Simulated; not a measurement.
# Cl₃H₃OSiSn: single points with varied inputs

Aim: run Cl₃H₃OSiSn under a spread of inputs, and see what each costs and gives.

The runs use an electronic-structure code, Gaussian basis; the settings change from run to run.

**1. The molecule**

The structure was relaxed beforehand with PBE0-D4 in a triple-zeta def2 set. Sn takes a core potential in def2 sets; no spin-orbit term is included.

9 atoms, charge 0, spin multiplicity 1.

Atoms are counted from 1 here; the program's logs count them from 0.

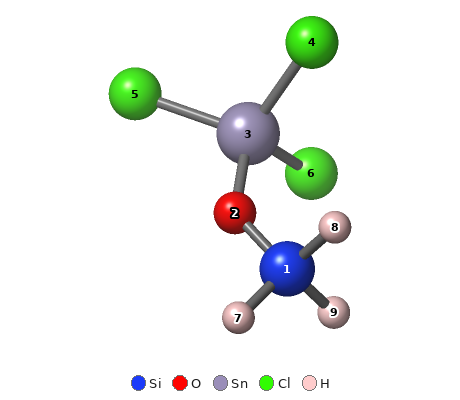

The geometry (silicon blue, oxygen red, tin purple, chlorine green, hydrogen pink); atoms are numbered from 1 in the order of the file.

**2. r2SCAN/def2-mTZVPP**

This run has the search for lower states set to off.

Contents of in.yaml:

```yaml
crystal:
  periodic: [false, false, false]
  atoms:
    - {symbol: Si, position_ang: [0.243477, -1.457952, 0.896651]}
    - {symbol: O, position_ang: [0.730601, -0.195937, -0.045015]}
    - {symbol: Sn, position_ang: [-0.076245, 1.338703, -0.863344]}
    - {symbol: Cl, position_ang: [-1.714194, 0.655579, -2.311057]}
    - {symbol: Cl, position_ang: [1.569682, 2.452531, -1.984159]}
    - {symbol: Cl, position_ang: [-0.989332, 2.673572, 0.758339]}
    - {symbol: H, position_ang: [1.437116, -2.298380, 1.152952]}
    - {symbol: H, position_ang: [-0.798752, -2.253835, 0.197163]}
    - {symbol: H, position_ang: [-0.313951, -0.960581, 2.181472]}
basis:
  gaussian: {orbitals: def2-mTZVPP}
hamiltonian: {xc: {name: r2SCAN}}
scf: {lower_state_search: off}
output: {forces: true}
```

On the command line:

```
$ dft run in.yaml --threads 4 --pin off --events-out ev --progress --plain --max-ram 11315MiB
```

The program printed:

```text
Functional definition: r2SCAN
  name "r2SCAN"
  cite "Furness, Kaplan, Ning, Perdew & Sun, J. Phys. Chem. Lett. 11, 8208 (2020) doi:10.1021/acs.jpclett.0c02405"
  cite "Furness, Kaplan, Ning, Perdew & Sun, J. Phys. Chem. Lett. 11, 9248 (2020) doi:10.1021/acs.jpclett.0c03077"
  parent r2scan
  parameter k0 = 0.174
  parameter k1 = 0.065
  parameter a1 = 4.9479
  exchange = r2scan_x(k0 = k0, k1 = k1, a1 = a1)
  correlation = r2scan_c
these checks for a lower state are left out or cut short: stability, starts, cluster_reference, orbital_swaps, neighbouring_geometries, increment
1732 factors; their error is unknown
mean field evaluation 1: about -53370.5973 eV, gradient 6.6e1 eV
mean field evaluation 2: about -53270.8170 eV, gradient 1.8e2 eV
mean field evaluation 4: about -53377.3058 eV, gradient 1.6e1 eV
mean field evaluation 8: about -53377.8934 eV, gradient 2.3e-1 eV
mean field evaluation 16: about -53377.8748 eV, gradient 5.5e-4 eV
mean field -53377.87484279 eV, -1961.6007196497 hartree, gradient 2.1e-6 eV, S^2 0.000000; 0 other end points of the search recorded, 0 dependent functions left out
the calculation of the forces begins
reference -53377.87485788 eV, -1961.6007202041 hartree; 49, 49 occupied and 134, 134 virtual orbitals, 1732 factors
Total energy: -53377.87485788 eV, -1961.6007202041 hartree
Atom 0 at     0.243477    -1.457952     0.896651 Å, force    -0.154715    -0.174267     0.150553 eV/Å
Atom 1 at     0.730601    -0.195937    -0.045015 Å, force     0.371933    -0.196267     0.042156 eV/Å
Atom 2 at    -0.076245     1.338703    -0.863344 Å, force    -0.067431     0.020630     0.002318 eV/Å
Atom 3 at    -1.714194     0.655579    -2.311057 Å, force    -0.296164    -0.106081    -0.268080 eV/Å
Atom 4 at     1.569682     2.452531    -1.984159 Å, force     0.286104     0.196683    -0.196804 eV/Å
Atom 5 at    -0.989332     2.673572     0.758339 Å, force    -0.166722     0.254075     0.279972 eV/Å
Atom 6 at     1.437116    -2.298380     1.152952 Å, force    -0.014178     0.020888    -0.010313 eV/Å
Atom 7 at    -0.798752    -2.253835     0.197163 Å, force     0.024552     0.002601     0.016898 eV/Å
Atom 8 at    -0.313951    -0.960581     2.181472 Å, force     0.016620    -0.018261    -0.016699 eV/Å
Dipole moment:    -0.009447    -0.126345     0.084946 e Å
Checks for a lower state left out: stability, starts, cluster_reference, orbital_swaps, neighbouring_geometries, increment
```

Run time: 2.6 s. Hardware: 4 threads of Intel Xeon Platinum 8488C, shared host; peak memory 0.31 GiB.

Largest force 0.423 eV/Å, dipole 0.73 D.

**3. wB97X/x2c-TZVPPall**

Set apart from the defaults: multiplicity 3, restricted open-shell orbitals.

Edit in.yaml of step 2 so:

```diff
@@ -13,5 +13,5 @@
 basis:
-  gaussian: {orbitals: def2-mTZVPP}
-hamiltonian: {xc: {name: r2SCAN}}
-scf: {lower_state_search: off}
+  gaussian: {orbitals: x2c-TZVPPall}
+magnetization: {spin_polarized: false, initial_magnetization: 2}
+hamiltonian: {xc: {name: wB97X}}
 output: {forces: true}
```

Launched as before.

The program printed:

```text
Functional definition: wB97X
  name "wB97X"
  cite "Chai & Head-Gordon, J. Chem. Phys. 128, 084106 (2008) doi:10.1063/1.2834918"
  cite "Becke, J. Chem. Phys. 107, 8554 (1997) doi:10.1063/1.475007"
  parameter omega = 0.3/bohr
  parameter cx = 0.157706
  parameter cx1 = 0.726479
  parameter cx2 = 1.04760
  parameter cx3 = -5.70635
  parameter cx4 = 13.2794
  parameter css1 = -4.33879
  parameter css2 = 18.2308
  parameter css3 = -31.7430
  parameter css4 = 17.2901
  parameter cos1 = 2.37031
  parameter cos2 = -11.3995
  parameter cos3 = 6.58405
  parameter cos4 = -3.78132
  # The coefficients of nought are those of the uniform gas.
  exchange = spin_sum(e_x_unif_sr(omega)*poly(b97_u_x, 1 - cx, cx1, cx2, cx3, cx4)) + cx*exact_x_sr(omega)
      + exact_x_lr(omega)
  correlation = spin_sum(e_c_pw_same_spin*poly(b97_u_same, 1, css1, css2, css3, css4))
      + integral(e_c_pw_opposite_spin*poly(b97_u_opposite, 1, cos1, cos2, cos3, cos4))
2157 factors; their error is unknown
348 factors; integrals over basis functions are off by at most 1.2e-5 eV
mean field evaluation 1: about -215751.4004 eV, gradient 5.7e1 eV
mean field evaluation 2: about -215727.2970 eV, gradient 1.1e2 eV
mean field evaluation 4: about -215757.1348 eV, gradient 1.0e1 eV
mean field evaluation 8: about -215757.3899 eV, gradient 4.1e-1 eV
mean field evaluation 16: about -215751.4026 eV, gradient 5.7e1 eV
mean field evaluation 32: about -215757.8264 eV, gradient 2.2e-5 eV
mean field evaluation 64: about -215757.8149 eV, gradient 2.9e-1 eV
mean field -215757.82637072 eV, -7928.9538732165 hartree, gradient 5.1e-8 eV, S^2 2.000000; 6 other end points of the search recorded, 0 dependent functions left out
the calculation of the forces begins
reference -215757.82633340 eV, -7928.9538718452 hartree; 64, 62 occupied and 237, 239 virtual orbitals, 2157 factors
Total energy: -215757.82633340 eV, -7928.9538718452 hartree
Relativity: scalar
Atom 0 at     0.243477    -1.457952     0.896651 Å, force     0.340356     0.146087    -0.391168 eV/Å
Atom 1 at     0.730601    -0.195937    -0.045015 Å, force     0.499271    -1.507970     0.903026 eV/Å
Atom 2 at    -0.076245     1.338703    -0.863344 Å, force     1.877607    -2.113681    -2.636910 eV/Å
Atom 3 at    -1.714194     0.655579    -2.311057 Å, force    -1.672533    -0.734519    -1.340081 eV/Å
Atom 4 at     1.569682     2.452531    -1.984159 Å, force     1.495621     0.858087    -0.907198 eV/Å
Atom 5 at    -0.989332     2.673572     0.758339 Å, force    -2.414160     3.391707     4.181226 eV/Å
Atom 6 at     1.437116    -2.298380     1.152952 Å, force    -0.126515    -0.028570     0.086670 eV/Å
Atom 7 at    -0.798752    -2.253835     0.197163 Å, force     0.018708     0.010412     0.097707 eV/Å
Atom 8 at    -0.313951    -0.960581     2.181472 Å, force    -0.018354    -0.021553     0.006728 eV/Å
Dipole moment:    -0.395834     0.388827     0.686272 e Å
```

Run time: 3.5 min. Hardware: 4 threads of Intel Xeon Platinum 8488C, shared host; peak memory 3.5 GiB.

Largest force 5.900 eV/Å, dipole 4.24 D.

**4. BLYP/ANO-RCC-VTZP**

Options: a grid of angular degree 11, high accuracy.

Edit in.yaml of step 3 so:

```diff
@@ -13,5 +13,4 @@
 basis:
-  gaussian: {orbitals: x2c-TZVPPall}
-magnetization: {spin_polarized: false, initial_magnetization: 2}
-hamiltonian: {xc: {name: wB97X}}
-output: {forces: true}
+  gaussian: {orbitals: ANO-RCC-VTZP, final_grid: {core_spheres: 5, valence_spheres: 4, degree: 11}}
+hamiltonian: {xc: {name: BLYP}}
+accuracy: high
```

The command is unchanged.

The program printed:

```text
Functional definition: BLYP
  name "BLYP"
  cite "Becke, Phys. Rev. A 38, 3098 (1988) doi:10.1103/PhysRevA.38.3098"
  cite "Lee, Yang & Parr, Phys. Rev. B 37, 785 (1988) doi:10.1103/PhysRevB.37.785"
  parameter beta = 0.0042
  parameter a = 0.04918
  parameter b = 0.132
  parameter c = 0.2533
  parameter d = 0.349
  exchange = b88_x(beta = beta)
  correlation = lyp_c(a = a, b = b, c = c, d = d)
5069 factors; integrals over basis functions are off by at most 4.9e-9 eV
mean field evaluation 1: about -215750.5978 eV, gradient 7.5e1 eV
mean field evaluation 2: about -215621.3814 eV, gradient 2.1e2 eV
mean field evaluation 4: about -215759.5002 eV, gradient 2.1e1 eV
mean field evaluation 8: about -215760.4006 eV, gradient 6.5e-1 eV
mean field evaluation 16: about -215760.3672 eV, gradient 3.1e-3 eV
mean field -215760.36720059 eV, -7929.0472469921 hartree, gradient 2.2e-8 eV, S^2 0.000000; 0 other end points of the search recorded, 0 dependent functions left out
reference -215760.36728214 eV, -7929.0472499890 hartree; 63, 63 occupied and 213, 213 virtual orbitals, 5069 factors
Total energy: -215760.36728214 eV, -7929.0472499890 hartree
Relativity: scalar
```

Wall time 1.9 min (4 threads of Intel Xeon Platinum 8488C, shared host); peak memory 2.6 GiB.

**5. BLYP/def2-TZVPD**

This run has a grid of angular degree 11, the search for lower states set to full.

Edit in.yaml of step 4 so:

```diff
@@ -13,4 +13,5 @@
 basis:
-  gaussian: {orbitals: ANO-RCC-VTZP, final_grid: {core_spheres: 5, valence_spheres: 4, degree: 11}}
+  gaussian: {orbitals: def2-TZVPD, final_grid: {core_spheres: 5, valence_spheres: 4, degree: 11}}
 hamiltonian: {xc: {name: BLYP}}
-accuracy: high
+scf: {lower_state_search: full}
+output: {forces: true}
```

Same command.

The program printed:

```text
Functional definition: BLYP
  name "BLYP"
  cite "Becke, Phys. Rev. A 38, 3098 (1988) doi:10.1103/PhysRevA.38.3098"
  cite "Lee, Yang & Parr, Phys. Rev. B 37, 785 (1988) doi:10.1103/PhysRevB.37.785"
  parameter beta = 0.0042
  parameter a = 0.04918
  parameter b = 0.132
  parameter c = 0.2533
  parameter d = 0.349
  exchange = b88_x(beta = beta)
  correlation = lyp_c(a = a, b = b, c = c, d = d)
1856 factors; their error is unknown
mean field evaluation 1: about -53368.4393 eV, gradient 7.6e1 eV
mean field evaluation 2: about -53239.6752 eV, gradient 2.1e2 eV
mean field evaluation 4: about -53377.4528 eV, gradient 2.1e1 eV
mean field evaluation 8: about -53378.3481 eV, gradient 1.6e-1 eV
mean field evaluation 16: about -53378.3004 eV, gradient 2.2e-3 eV
mean field -53378.30036251 eV, -1961.6163572108 hartree, gradient 2.1e-5 eV, S^2 0.000000; 0 other end points of the search recorded, 0 dependent functions left out
the calculation of the forces begins
reference -53378.30093915 eV, -1961.6163784018 hartree; 49, 49 occupied and 255, 255 virtual orbitals, 1856 factors
Total energy: -53378.30093915 eV, -1961.6163784018 hartree
Atom 0 at     0.243477    -1.457952     0.896651 Å, force    -0.226737    -0.397374     0.312957 eV/Å
Atom 1 at     0.730601    -0.195937    -0.045015 Å, force     0.673044    -0.125940    -0.074934 eV/Å
Atom 2 at    -0.076245     1.338703    -0.863344 Å, force    -0.394191     0.142889     0.006583 eV/Å
Atom 3 at    -1.714194     0.655579    -2.311057 Å, force    -0.550094    -0.365637    -0.626125 eV/Å
Atom 4 at     1.569682     2.452531    -1.984159 Å, force     0.746065     0.376551    -0.430874 eV/Å
Atom 5 at    -0.989332     2.673572     0.758339 Å, force    -0.241050     0.506888     0.718178 eV/Å
Atom 6 at     1.437116    -2.298380     1.152952 Å, force     0.071449    -0.067082     0.026541 eV/Å
Atom 7 at    -0.798752    -2.253835     0.197163 Å, force    -0.050093    -0.060313    -0.002435 eV/Å
Atom 8 at    -0.313951    -0.960581     2.181472 Å, force    -0.028392    -0.009982     0.070108 eV/Å
Dipole moment:    -0.005372    -0.103475     0.068995 e Å
```

Run time: 2.5 s. Hardware: 4 threads of Intel Xeon Platinum 8488C, shared host; peak memory 0.64 GiB.

Largest force 0.940 eV/Å, dipole 0.60 D.

**6. wB97X/def2-TZVP**

Set apart from the defaults: multiplicity 3, atoms shaken by 0.15 Å.

Contents of in.yaml:

```yaml
crystal:
  periodic: [false, false, false]
  atoms:
    - {symbol: Si, position_ang: [-0.136540, -1.475431, 0.883473]}
    - {symbol: O, position_ang: [0.832301, -0.145174, 0.008777]}
    - {symbol: Sn, position_ang: [-0.213376, 1.603973, -0.882826]}
    - {symbol: Cl, position_ang: [-1.924749, 0.564064, -2.345970]}
    - {symbol: Cl, position_ang: [1.529757, 2.506977, -2.212589]}
    - {symbol: Cl, position_ang: [-0.904651, 2.684895, 0.812957]}
    - {symbol: H, position_ang: [1.330971, -2.018256, 1.146269]}
    - {symbol: H, position_ang: [-0.780466, -2.698774, 0.211476]}
    - {symbol: H, position_ang: [-0.450642, -1.108965, 2.090078]}
basis:
  gaussian: {orbitals: def2-TZVP}
magnetization: {spin_polarized: true, initial_magnetization: 2}
hamiltonian: {xc: {name: wB97X}}
```

The command is unchanged.

The program printed:

```text
Functional definition: wB97X
  name "wB97X"
  cite "Chai & Head-Gordon, J. Chem. Phys. 128, 084106 (2008) doi:10.1063/1.2834918"
  cite "Becke, J. Chem. Phys. 107, 8554 (1997) doi:10.1063/1.475007"
  parameter omega = 0.3/bohr
  parameter cx = 0.157706
  parameter cx1 = 0.726479
  parameter cx2 = 1.04760
  parameter cx3 = -5.70635
  parameter cx4 = 13.2794
  parameter css1 = -4.33879
  parameter css2 = 18.2308
  parameter css3 = -31.7430
  parameter css4 = 17.2901
  parameter cos1 = 2.37031
  parameter cos2 = -11.3995
  parameter cos3 = 6.58405
  parameter cos4 = -3.78132
  # The coefficients of nought are those of the uniform gas.
  exchange = spin_sum(e_x_unif_sr(omega)*poly(b97_u_x, 1 - cx, cx1, cx2, cx3, cx4)) + cx*exact_x_sr(omega)
      + exact_x_lr(omega)
  correlation = spin_sum(e_c_pw_same_spin*poly(b97_u_same, 1, css1, css2, css3, css4))
      + integral(e_c_pw_opposite_spin*poly(b97_u_opposite, 1, cos1, cos2, cos3, cos4))
1756 factors; their error is unknown
348 factors; integrals over basis functions are off by at most 2.2e-5 eV
mean field evaluation 1: about -53366.8160 eV, gradient 4.1e1 eV
mean field evaluation 2: about -53355.1341 eV, gradient 7.0e1 eV
mean field evaluation 4: about -53374.0361 eV, gradient 4.6e0 eV
mean field evaluation 8: about -53374.3210 eV, gradient 2.9e-1 eV
mean field evaluation 16: about -53374.4591 eV, gradient 6.0e-2 eV
mean field evaluation 32: about -53374.4684 eV, gradient 1.7e-5 eV
mean field -53374.46840088 eV, -1961.4755352182 hartree, gradient 2.8e-6 eV, S^2 2.016348; 2 other end points of the search recorded, 0 dependent functions left out
reference -53374.46835753 eV, -1961.4755336252 hartree; 50, 48 occupied and 197, 199 virtual orbitals, 1756 factors
Total energy: -53374.46835753 eV, -1961.4755336252 hartree
```

Run time: 51 s. Hardware: 4 threads of Intel Xeon Platinum 8488C, shared host; peak memory 2.4 GiB.

⟨S²⟩ 2.016.

**7. MP2/def2-TZVPP**

Contents of in.yaml:

```yaml
crystal:
  periodic: [false, false, false]
  atoms:
    - {symbol: Si, position_ang: [0.243477, -1.457952, 0.896651]}
    - {symbol: O, position_ang: [0.730601, -0.195937, -0.045015]}
    - {symbol: Sn, position_ang: [-0.076245, 1.338703, -0.863344]}
    - {symbol: Cl, position_ang: [-1.714194, 0.655579, -2.311057]}
    - {symbol: Cl, position_ang: [1.569682, 2.452531, -1.984159]}
    - {symbol: Cl, position_ang: [-0.989332, 2.673572, 0.758339]}
    - {symbol: H, position_ang: [1.437116, -2.298380, 1.152952]}
    - {symbol: H, position_ang: [-0.798752, -2.253835, 0.197163]}
    - {symbol: H, position_ang: [-0.313951, -0.960581, 2.181472]}
basis:
  gaussian: {orbitals: def2-TZVPP}
hamiltonian: {xc: {name: HF}}
correlation: {method: mp2}
```

Launched as before.

The program printed:

```text
Functional definition: HF
  name "HF"
  cite "Fock, Z. Phys. 61, 126 (1930) doi:10.1007/BF01340294"
  parent pbe
  exchange = exact_x
  correlation = 0
1883 factors; integrals over basis functions are off by at most 9.0e-4 eV
mean field evaluation 1: about -53267.0500 eV, gradient 4.4e1 eV
mean field evaluation 2: about -53267.3736 eV, gradient 4.4e1 eV
mean field evaluation 4: about -53271.3712 eV, gradient 3.5e0 eV
mean field evaluation 8: about -53271.4351 eV, gradient 2.9e-1 eV
mean field evaluation 16: about -53271.4358 eV, gradient 1.3e-6 eV
mean field -53271.43581224 eV, -1957.6891574239 hartree, gradient 1.3e-6 eV, S^2 0.000000; 0 other end points of the search recorded, 0 dependent functions left out
25 core orbitals not correlated: weight in the atoms' cores, before any rotation towards them, 1.000 or more for the frozen orbitals, at most 0.000 for the correlated occupied ones
reference -53271.43581224 eV, -1957.6891574239 hartree; 24, 24 occupied and 242, 242 virtual orbitals, 1883 factors
second order -33.49824245 eV of doubles, -0.00000000 eV of singles
Total energy: -53304.93405470 eV, -1958.9201951281 hartree
```

Wall time 6.5 s (4 threads of Intel Xeon Platinum 8488C, shared host); peak memory 0.93 GiB.

**8. The runs in one table**

| level | charge | multiplicity | geometry | functions | energy (eV) | time |
| --- | --- | --- | --- | --- | --- | --- |
| r2SCAN/def2-mTZVPP | 0 | 1 | relaxed | 183 | -53377.875 | 2.6 s |
| wB97X/x2c-TZVPPall | 0 | 3 | relaxed | 301 | -215757.826 | 3.5 min |
| BLYP/ANO-RCC-VTZP | 0 | 1 | relaxed | 276 | -215760.367 | 1.9 min |
| BLYP/def2-TZVPD | 0 | 1 | relaxed | 304 | -53378.301 | 2.5 s |
| wB97X/def2-TZVP | 0 | 3 | shaken | 247 | -53374.468 | 51 s |
| MP2/def2-TZVPP | 0 | 1 | relaxed | 291 | -53304.934 | 6.5 s |

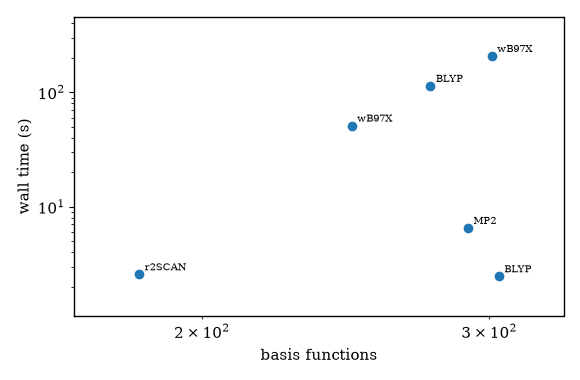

Wall time against the number of basis functions (shared host).

**9. What came out**

| quantity | value |
| --- | --- |
| runs | 6 |
| quickest | BLYP/def2-TZVPD, 2.5 s |
| slowest | wB97X/x2c-TZVPPall, 3.5 min |
| spread of total energies, same state and geometry | 162455.4 eV |
| dipole, same state and geometry | 0.60 to 0.73 D |

Run time spans a factor of 84, from BLYP/def2-TZVPD to wB97X/x2c-TZVPPall. The jobs differ in tasks and options as well as level. Total energies at one charge and spin differ by 162455 eV between levels, so only differences within one level mean anything. Some of these runs are scalar-relativistic and others not, which shifts the totals of all-electron atoms past neon by several eV an atom and more; core potentials, where a basis has them, take the core out of the total altogether. At the PBE0-D4/def2-TZVP geometry and in the same state, the sound runs without point charges leave forces up to 0.94 eV/Å (BLYP/def2-TZVPD).
